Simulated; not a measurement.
# Si(GeH3)2H2 (SiGe₂H₈): a spread of methods and bases

Aim: run Si(GeH3)2H2 (SiGe₂H₈) under a spread of inputs, and see what each costs and gives.

Program: an electronic-structure code, Gaussian basis. Level of theory: the settings change from run to run. These are calculated values, not measurements.

## (1) The geometry

An earlier PBE0-D4/def2-SVP relaxation fixed the geometry.

11 atoms, charge 0, spin multiplicity 1.

Atoms are counted from 1 here; the program's logs count them from 0.

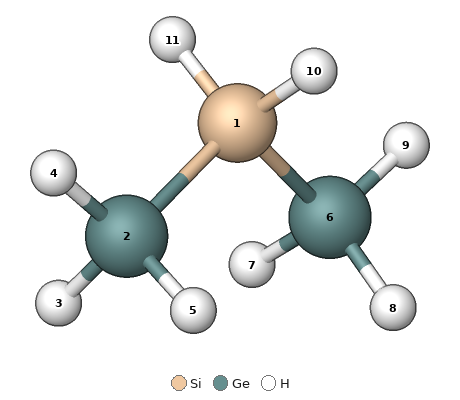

The structure; silicon light orange, germanium teal, hydrogen white; atoms are numbered from 1 in the order of the file.

## (2) revPBE0/6-31G*

Options: atoms shaken by 0.15 Å.

in.yaml

```yaml
crystal:
  periodic: [false, false, false]
  atoms:
    - {symbol: Si, position_ang: [-0.854193, -0.049656, -0.571849]}
    - {symbol: Ge, position_ang: [-0.770506, -0.042335, 1.790121]}
    - {symbol: H, position_ang: [-0.095456, -0.974542, 2.266761]}
    - {symbol: H, position_ang: [-2.198558, -0.171945, 2.045982]}
    - {symbol: H, position_ang: [-0.181390, 1.272115, 2.332160]}
    - {symbol: Ge, position_ang: [1.265863, -0.232341, -1.320504]}
    - {symbol: H, position_ang: [2.284206, -1.196089, -0.977131]}
    - {symbol: H, position_ang: [2.317458, 1.319553, -0.814940]}
    - {symbol: H, position_ang: [1.428002, 0.171658, -2.951043]}
    - {symbol: H, position_ang: [-1.374523, 1.472772, -1.023654]}
    - {symbol: H, position_ang: [-1.372462, -1.235473, -1.341659]}
basis:
  gaussian: {orbitals: "6-31G*"}
hamiltonian: {xc: {name: revPBE0}}
scf: {omitted_lower_state_checks: [starts]}
output: {forces: true}
```

Command:

```sh
> dft run in.yaml --threads 2 --pin off --events-out ev --progress --plain --max-ram 4352MiB
```

Output, shortened:

```text
Functional definition: revPBE0
  name "revPBE0"
  cite "Zhang & Yang, Phys. Rev. Lett. 80, 890 (1998) doi:10.1103/PhysRevLett.80.890"
  cite "Adamo & Barone, J. Chem. Phys. 110, 6158 (1999) doi:10.1063/1.478522"
  cite "Perdew, Burke & Ernzerhof, Phys. Rev. Lett. 77, 3865 (1996) doi:10.1103/PhysRevLett.77.3865"
[...]
1041 factors; integrals over basis functions are off by at most 7.8e-4 eV
[...]
mean field -121016.25682169 eV, -4447.2654104321 hartree, gradient 2.5e-5 eV, S^2 0.000000; 0 other end points of the search recorded, 0 dependent functions left out
[...]
reference -121016.25686939 eV, -4447.2654121850 hartree; 43, 43 occupied and 62, 62 virtual orbitals, 1041 factors
Total energy: -121016.25686939 eV, -4447.2654121850 hartree
Atom 0 at    -0.854193    -0.049656    -0.571849 Å, force    -0.924136     1.865995    -0.462207 eV/Å
Atom 1 at    -0.770506    -0.042335     1.790121 Å, force    -3.943019     7.095887    -3.905790 eV/Å
Atom 2 at    -0.095456    -0.974542     2.266761 Å, force     5.199737    -7.473472     3.690930 eV/Å
Atom 3 at    -2.198558    -0.171945     2.045982 Å, force    -1.679205    -0.057534     0.841248 eV/Å
Atom 4 at    -0.181390     1.272115     2.332160 Å, force    -0.174154     0.130065    -0.185048 eV/Å
Atom 5 at     1.265863    -0.232341    -1.320504 Å, force     2.597909     4.939085    -2.254480 eV/Å
Atom 6 at     2.284206    -1.196089    -0.977131 Å, force     1.035231    -1.732094     0.491005 eV/Å
Atom 7 at     2.317458     1.319553    -0.814940 Å, force    -1.625533    -2.090846    -0.436227 eV/Å
Atom 8 at     1.428002     0.171658    -2.951043 Å, force    -0.320338    -0.771928     1.492522 eV/Å
Atom 9 at    -1.374523     1.472772    -1.023654 Å, force     0.496904    -2.233356     0.350680 eV/Å
Atom 10 at    -1.372462    -1.235473    -1.341659 Å, force    -0.663397     0.328200     0.377366 eV/Å
Dipole moment:    -0.354056    -0.327928     0.286154 e Å
Checks for a lower state left out: starts
```

It took 3.3 s on 2 threads of Arm Neoverse V2, shared host.

Largest force 9.824 eV/Å, dipole 2.69 D.

## (3) B2PLYP/def2-SVP

in.yaml

```yaml
crystal:
  periodic: [false, false, false]
  atoms:
    - {symbol: Si, position_ang: [-0.806397, 0.001481, -0.571955]}
    - {symbol: Ge, position_ang: [-0.845904, -0.017339, 1.811528]}
    - {symbol: H, position_ang: [0.073613, -1.129416, 2.350968]}
    - {symbol: H, position_ang: [-2.271426, -0.263396, 2.341012]}
    - {symbol: H, position_ang: [-0.346473, 1.332783, 2.359568]}
    - {symbol: Ge, position_ang: [1.429133, 0.017718, -1.398185]}
    - {symbol: H, position_ang: [2.154218, -1.274713, -0.977892]}
    - {symbol: H, position_ang: [2.203804, 1.217851, -0.821591]}
    - {symbol: H, position_ang: [1.452246, 0.114082, -2.935464]}
    - {symbol: H, position_ang: [-1.531228, 1.213293, -1.067489]}
    - {symbol: H, position_ang: [-1.511606, -1.212325, -1.090491]}
basis:
  gaussian: {orbitals: def2-SVP}
hamiltonian: {xc: {name: B2PLYP}}
scf: {omitted_lower_state_checks: [starts]}
```

The command is unchanged.

Output, shortened:

```text
Functional definition: B2PLYP
  name "B2PLYP"
  cite "Grimme, J. Chem. Phys. 124, 034108 (2006) doi:10.1063/1.2148954"
  cite "Becke, Phys. Rev. A 38, 3098 (1988) doi:10.1103/PhysRevA.38.3098"
  cite "Lee, Yang & Parr, Phys. Rev. B 37, 785 (1988) doi:10.1103/PhysRevB.37.785"
[...]
1209 factors; integrals over basis functions are off by at most 1.4e-3 eV
[...]
mean field -120997.87022433 eV, -4446.5897154420 hartree, gradient 2.3e-6 eV, S^2 0.000000; 0 other end points of the search recorded, 0 dependent functions left out
23 core orbitals not correlated: weight in the atoms' cores, before any rotation towards them, 1.000 or more for the frozen orbitals, at most 0.000 for the correlated occupied ones
reference -120997.87042671 eV, -4446.5897228793 hartree; 20, 20 occupied and 79, 79 virtual orbitals, 1209 factors
second order -19.25290229 eV of doubles, -0.00000000 eV of singles
Total energy: -121003.06871033 eV, -4446.7807562787 hartree
Checks for a lower state left out: starts
```

Run time: 3.5 s. Hardware: 2 threads of Arm Neoverse V2, shared host.

## (4) revPBE0/aug-cc-pVDZ

Options: the search for lower states set to off.

in.yaml, as its differences from that of step 3:

```diff
@@ -15,4 +15,5 @@
 basis:
-  gaussian: {orbitals: def2-SVP}
-hamiltonian: {xc: {name: B2PLYP}}
-scf: {omitted_lower_state_checks: [starts]}
+  gaussian: {orbitals: aug-cc-pVDZ}
+hamiltonian: {xc: {name: revPBE0}}
+scf: {lower_state_search: off}
+output: {forces: true}
```

Launched as before.

Output, shortened:

```text
Functional definition: revPBE0
  name "revPBE0"
  cite "Zhang & Yang, Phys. Rev. Lett. 80, 890 (1998) doi:10.1103/PhysRevLett.80.890"
  cite "Adamo & Barone, J. Chem. Phys. 110, 6158 (1999) doi:10.1063/1.478522"
  cite "Perdew, Burke & Ernzerhof, Phys. Rev. Lett. 77, 3865 (1996) doi:10.1103/PhysRevLett.77.3865"
[...]
1764 factors; integrals over basis functions are off by at most 7.8e-4 eV
[...]
mean field -121033.48463823 eV, -4447.8985210124 hartree, gradient 8.2e-6 eV, S^2 0.000000; 0 other end points of the search recorded, 0 dependent functions left out
[...]
reference -121033.48471102 eV, -4447.8985236874 hartree; 43, 43 occupied and 128, 128 virtual orbitals, 1764 factors
Total energy: -121033.48471102 eV, -4447.8985236874 hartree
Atom 0 at    -0.806397     0.001481    -0.571955 Å, force    -0.041397     0.000176    -0.028738 eV/Å
[...]
Atom 2 at     0.073613    -1.129416     2.350968 Å, force     0.024751    -0.038809     0.026076 eV/Å
Atom 3 at    -2.271426    -0.263396     2.341012 Å, force    -0.047088    -0.003856     0.019327 eV/Å
Atom 4 at    -0.346473     1.332783     2.359568 Å, force     0.020255     0.041140     0.023928 eV/Å
Atom 5 at     1.429133     0.017718    -1.398185 Å, force     0.078609     0.002669    -0.030234 eV/Å
Atom 6 at     2.154218    -1.274713    -0.977892 Å, force     0.031204    -0.040164     0.011721 eV/Å
Atom 7 at     2.203804     1.217851    -0.821591 Å, force     0.031860     0.040236     0.014262 eV/Å
Atom 8 at     1.452246     0.114082    -2.935464 Å, force     0.002930     0.002965    -0.050897 eV/Å
Atom 9 at    -1.531228     1.213293    -1.067489 Å, force    -0.052035     0.067434    -0.034685 eV/Å
Atom 10 at    -1.511606    -1.212325    -1.090491 Å, force    -0.047198    -0.070607    -0.035898 eV/Å
Dipole moment:    -0.021242     0.000221    -0.015116 e Å
Checks for a lower state left out: stability, starts, cluster_reference, orbital_swaps, neighbouring_geometries, increment
```

Run time: 6 s. Hardware: 2 threads of Arm Neoverse V2, shared host.

Largest force 0.092 eV/Å, dipole 0.13 D.

## (5) wB97X/def2-SVPD

Set apart from the defaults: a point charge of -1.00 e beside it.

in.yaml, as its differences from that of step 4:

```diff
@@ -15,5 +15,4 @@
 basis:
-  gaussian: {orbitals: aug-cc-pVDZ}
-hamiltonian: {xc: {name: revPBE0}}
-scf: {lower_state_search: off}
-output: {forces: true}
+  gaussian: {orbitals: def2-SVPD, point_charges: [{charge: -1.00, position_ang: [5.444, 0.524, 0.021]}]}
+hamiltonian: {xc: {name: wB97X}}
+scf: {omitted_lower_state_checks: [starts]}
```

Same command.

Output, shortened:

```text
Functional definition: wB97X
  name "wB97X"
  cite "Chai & Head-Gordon, J. Chem. Phys. 128, 084106 (2008) doi:10.1063/1.2834918"
  cite "Becke, J. Chem. Phys. 107, 8554 (1997) doi:10.1063/1.475007"
[...]
  # The coefficients of nought are those of the uniform gas.
[...]
      + exact_x_lr(omega)
[...]
      + integral(e_c_pw_opposite_spin*poly(b97_u_opposite, 1, cos1, cos2, cos3, cos4))
[...]
1599 factors; their error is unknown
588 factors; integrals over basis functions are off by at most 2.8e-6 eV
[...]
mean field -121030.19562255 eV, -4447.7776519155 hartree, gradient 3.1e-5 eV, S^2 0.000000; 0 other end points of the search recorded, 0 dependent functions left out
reference -121030.19558037 eV, -4447.7776503656 hartree; 43, 43 occupied and 121, 121 virtual orbitals, 1599 factors
Total energy: -121030.19558037 eV, -4447.7776503656 hartree
Checks for a lower state left out: starts
```

Wall time 12 s (2 threads of Arm Neoverse V2, shared host); peak memory 0.59 GiB.

## (6) wPBEh/6-31G

Set apart from the defaults: charge +1, multiplicity 2, restricted open-shell orbitals, atoms shaken by 0.15 Å.

in.yaml

```yaml
crystal:
  periodic: [false, false, false]
  atoms:
    - {symbol: Si, position_ang: [-0.724241, 0.006188, -0.453795]}
    - {symbol: Ge, position_ang: [-1.011620, 0.228441, 1.976603]}
    - {symbol: H, position_ang: [0.063339, -1.194389, 2.161622]}
    - {symbol: H, position_ang: [-2.134522, -0.202792, 2.516911]}
    - {symbol: H, position_ang: [-0.203827, 1.607673, 2.418971]}
    - {symbol: Ge, position_ang: [1.467153, 0.094896, -1.420492]}
    - {symbol: H, position_ang: [2.099539, -1.277198, -0.939476]}
    - {symbol: H, position_ang: [2.154076, 1.221534, -0.651423]}
    - {symbol: H, position_ang: [1.723900, 0.181492, -3.061445]}
    - {symbol: H, position_ang: [-1.698141, 1.210578, -1.250128]}
    - {symbol: H, position_ang: [-1.452956, -1.265512, -1.141304]}
basis:
  gaussian: {orbitals: 6-31G}
total_charge: 1
magnetization: {spin_polarized: false, initial_magnetization: 1}
hamiltonian: {xc: {name: wPBEh}}
```

Same command.

Output, shortened:

```text
Functional definition: wPBEh
  name "wPBEh"
  cite "Heyd, Scuseria & Ernzerhof, J. Chem. Phys. 118, 8207 (2003) doi:10.1063/1.1564060"
  cite "Krukau, Vydrov, Izmaylov & Scuseria, J. Chem. Phys. 125, 224106 (2006) doi:10.1063/1.2404663"
  cite "Heyd & Scuseria, J. Chem. Phys. 120, 7274 (2004) doi:10.1063/1.1668634"
  cite "Ernzerhof & Perdew, J. Chem. Phys. 109, 3313 (1998) doi:10.1063/1.476928"
  cite "Perdew, Burke & Ernzerhof, Phys. Rev. Lett. 77, 3865 (1996) doi:10.1103/PhysRevLett.77.3865"
  parent pbe
[...]
896 factors; integrals over basis functions are off by at most 6.5e-4 eV
136 factors; integrals over basis functions are off by at most 3.6e-7 eV
[...]
mean field -120994.39658980 eV, -4446.4620617276 hartree, gradient 6.2e-6 eV, S^2 0.750000; 9 other end points of the search recorded, 0 dependent functions left out
reference -120994.39664087 eV, -4446.4620636044 hartree; 43, 42 occupied and 44, 45 virtual orbitals, 896 factors
Total energy: -120994.39664087 eV, -4446.4620636044 hartree
```

It took 17 s on 2 threads of Arm Neoverse V2, shared host.

## (7) SPW92/def2-mTZVP

This run has charge +1, multiplicity 2, atoms shaken by 0.15 Å.

in.yaml

```yaml
crystal:
  periodic: [false, false, false]
  atoms:
    - {symbol: Si, position_ang: [-0.710172, 0.248635, -0.583276]}
    - {symbol: Ge, position_ang: [-0.785680, -0.137707, 1.752966]}
    - {symbol: H, position_ang: [-0.050615, -1.229831, 2.106210]}
    - {symbol: H, position_ang: [-2.461496, -0.377672, 2.690862]}
    - {symbol: H, position_ang: [-0.128661, 1.297693, 2.315519]}
    - {symbol: Ge, position_ang: [1.280644, 0.060462, -1.468811]}
    - {symbol: H, position_ang: [2.078467, -1.006986, -1.075060]}
    - {symbol: H, position_ang: [2.322210, 1.060106, -0.583629]}
    - {symbol: H, position_ang: [1.383974, 0.055587, -2.776998]}
    - {symbol: H, position_ang: [-1.520810, 1.008961, -0.718718]}
    - {symbol: H, position_ang: [-1.423009, -1.006500, -1.181165]}
basis:
  gaussian: {orbitals: def2-mTZVP}
total_charge: 1
magnetization: {spin_polarized: true, initial_magnetization: 1}
hamiltonian: {xc: {name: SPW92}}
```

Same command.

Output:

```text
Functional definition: SPW92
  name "SPW92"
  cite "Dirac, Proc. Camb. Phil. Soc. 26, 376 (1930) doi:10.1017/S0305004100016108"
  cite "Slater, Phys. Rev. 81, 385 (1951) doi:10.1103/PhysRev.81.385"
  cite "Perdew & Wang, Phys. Rev. B 45, 13244 (1992) doi:10.1103/PhysRevB.45.13244"
  exchange = slater_x
  correlation = pw_c
1252 factors; their error is unknown
mean field evaluation 1: about -120816.9354 eV, gradient 3.2e1 eV
mean field evaluation 2: about -120791.5307 eV, gradient 5.9e1 eV
mean field evaluation 4: about -120821.1003 eV, gradient 1.5e1 eV
mean field evaluation 8: about -120823.5825 eV, gradient 3.3e0 eV
mean field evaluation 16: about -120823.7084 eV, gradient 1.3e-1 eV
mean field evaluation 32: about -120821.9332 eV, gradient 6.0e0 eV
mean field evaluation 64: about -120823.2850 eV, gradient 5.0e0 eV
mean field -120823.71234229 eV, -4440.1895313254 hartree, gradient 4.9e-6 eV, S^2 0.754145; 6 other end points of the search recorded, 0 dependent functions left out
reference -120823.71238962 eV, -4440.1895330649 hartree; 43, 42 occupied and 75, 76 virtual orbitals, 1252 factors
Total energy: -120823.71238962 eV, -4440.1895330649 hartree
```

Wall time 6.5 s (2 threads of Arm Neoverse V2, shared host).

⟨S²⟩ 0.754.

## (8) B2GP-PLYP/STO-3G

Set apart from the defaults: density fitting with cc-pVTZ-jkfit, a grid of angular degree 23, high accuracy.

in.yaml

```yaml
crystal:
  periodic: [false, false, false]
  atoms:
    - {symbol: Si, position_ang: [-0.806397, 0.001481, -0.571955]}
    - {symbol: Ge, position_ang: [-0.845904, -0.017339, 1.811528]}
    - {symbol: H, position_ang: [0.073613, -1.129416, 2.350968]}
    - {symbol: H, position_ang: [-2.271426, -0.263396, 2.341012]}
    - {symbol: H, position_ang: [-0.346473, 1.332783, 2.359568]}
    - {symbol: Ge, position_ang: [1.429133, 0.017718, -1.398185]}
    - {symbol: H, position_ang: [2.154218, -1.274713, -0.977892]}
    - {symbol: H, position_ang: [2.203804, 1.217851, -0.821591]}
    - {symbol: H, position_ang: [1.452246, 0.114082, -2.935464]}
    - {symbol: H, position_ang: [-1.531228, 1.213293, -1.067489]}
    - {symbol: H, position_ang: [-1.511606, -1.212325, -1.090491]}
basis:
  gaussian: {orbitals: STO-3G, fitting: {mean_field: cc-pVTZ-jkfit}, final_grid: {core_spheres: 8, valence_spheres: 7, degree: 23}}
hamiltonian: {xc: {name: B2GP-PLYP}}
accuracy: high
scf: {omitted_lower_state_checks: [starts]}
```

Launched as before.

Output, shortened:

```text
Functional definition: B2GP-PLYP
  name "B2GP-PLYP"
  cite "Karton, Tarnopolsky, Lamère, Schatz & Martin, J. Phys. Chem. A 112, 12868 (2008) doi:10.1021/jp801805p"
  cite "Becke, Phys. Rev. A 38, 3098 (1988) doi:10.1103/PhysRevA.38.3098"
  cite "Lee, Yang & Parr, Phys. Rev. B 37, 785 (1988) doi:10.1103/PhysRevB.37.785"
[...]
775 factors; integrals over basis functions are off by at most 1.8e-2 eV
[...]
mean field -119620.15557931 eV, -4395.9596360860 hartree, gradient 8.1e-8 eV, S^2 0.000000; 0 other end points of the search recorded, 0 dependent functions left out
23 core orbitals not correlated: weight in the atoms' cores, before any rotation towards them, 1.000 or more for the frozen orbitals, at most 0.000 for the correlated occupied ones
reference -119620.15561301 eV, -4395.9596373244 hartree; 20, 20 occupied and 10, 10 virtual orbitals, 775 factors
second order -3.83475499 eV of doubles, -0.00000000 eV of singles
Total energy: -119621.53612480 eV, -4396.0103701971 hartree
Checks for a lower state left out: starts
```

Run time: 0.75 s. Hardware: 2 threads of Arm Neoverse V2, shared host.

## (9) B97/cc-pVDZ

Set apart from the defaults: charge -1, multiplicity 2.

in.yaml, as its differences from that of step 8:

```diff
@@ -15,5 +15,6 @@
 basis:
-  gaussian: {orbitals: STO-3G, fitting: {mean_field: cc-pVTZ-jkfit}, final_grid: {core_spheres: 8, valence_spheres: 7, degree: 23}}
-hamiltonian: {xc: {name: B2GP-PLYP}}
-accuracy: high
+  gaussian: {orbitals: cc-pVDZ}
+total_charge: -1
+magnetization: {spin_polarized: true, initial_magnetization: 1}
+hamiltonian: {xc: {name: B97}}
 scf: {omitted_lower_state_checks: [starts]}
```

Launched as before.

Output, shortened:

```text
Functional definition: B97
  name "B97"
  cite "Becke, J. Chem. Phys. 107, 8554 (1997) doi:10.1063/1.475007"
[...]
      + integral(e_c_pw_opposite_spin*poly(b97_u_opposite, cos0, cos1, cos2))
[...]
1179 factors; integrals over basis functions are off by at most 1.1e-3 eV
[...]
mean field -121034.32900468 eV, -4447.9295509072 hartree, gradient 1.3e-5 eV, S^2 0.752863; 0 other end points of the search recorded, 0 dependent functions left out
reference -121034.32903744 eV, -4447.9295521111 hartree; 44, 43 occupied and 68, 69 virtual orbitals, 1179 factors
Total energy: -121034.32903744 eV, -4447.9295521111 hartree
Checks for a lower state left out: starts
```

It took 22 s on 2 threads of Arm Neoverse V2, shared host; peak memory 0.55 GiB.

⟨S²⟩ 0.753.

## (10) CAM-B3LYP/aug-cc-pVDZ

This run has atoms shaken by 0.15 Å, D3(BJ) dispersion, the search for lower states set to off.

in.yaml

```yaml
crystal:
  periodic: [false, false, false]
  atoms:
    - {symbol: Si, position_ang: [-0.935653, 0.010846, -0.582339]}
    - {symbol: Ge, position_ang: [-0.594485, 0.079382, 1.741934]}
    - {symbol: H, position_ang: [0.180179, -1.075848, 2.266329]}
    - {symbol: H, position_ang: [-2.320387, -0.401443, 2.275042]}
    - {symbol: H, position_ang: [-0.286565, 1.277908, 2.340739]}
    - {symbol: Ge, position_ang: [1.347577, -0.179522, -1.534406]}
    - {symbol: H, position_ang: [2.306078, -1.478167, -0.836287]}
    - {symbol: H, position_ang: [2.042391, 1.427389, -0.887193]}
    - {symbol: H, position_ang: [1.025339, 0.175519, -3.071510]}
    - {symbol: H, position_ang: [-1.522438, 1.108724, -0.944471]}
    - {symbol: H, position_ang: [-1.346410, -1.520924, -0.878693]}
basis:
  gaussian: {orbitals: aug-cc-pVDZ}
hamiltonian: {xc: {name: CAM-B3LYP}, dispersion: d3bj}
scf: {lower_state_search: off}
```

The command is unchanged.

Output, shortened:

```text
Functional definition: CAM-B3LYP
  name "CAM-B3LYP"
  cite "Yanai, Tew & Handy, Chem. Phys. Lett. 393, 51 (2004) doi:10.1016/j.cplett.2004.06.011"
  cite "Iikura, Tsuneda, Yanai & Hirao, J. Chem. Phys. 115, 3540 (2001) doi:10.1063/1.1383587"
  cite "Becke, Phys. Rev. A 38, 3098 (1988) doi:10.1103/PhysRevA.38.3098"
  cite "Lee, Yang & Parr, Phys. Rev. B 37, 785 (1988) doi:10.1103/PhysRevB.37.785"
  cite "Vosko, Wilk & Nusair, Can. J. Phys. 58, 1200 (1980) doi:10.1139/p80-159"
[...]
  # Exact exchange under (alpha + beta erf(omega r))/r, Becke's under what is left of 1/r.
[...]
1821 factors; their error is unknown
751 factors; integrals over basis functions are off by at most 5.7e-6 eV
[...]
mean field -121045.88528555 eV, -4448.3542363961 hartree, gradient 2.2e-6 eV, S^2 0.000000; 0 other end points of the search recorded, 0 dependent functions left out
reference -121045.88548404 eV, -4448.3542436904 hartree; 43, 43 occupied and 128, 128 virtual orbitals, 1821 factors
Total energy: -121046.14053790 eV, -4448.3636167470 hartree
Checks for a lower state left out: stability, starts, cluster_reference, orbital_swaps, neighbouring_geometries, increment
```

Run time: 4.1 s. Hardware: 2 threads of Arm Neoverse V2, shared host; peak memory 0.68 GiB.

(Part 1 of 2 ends here.)
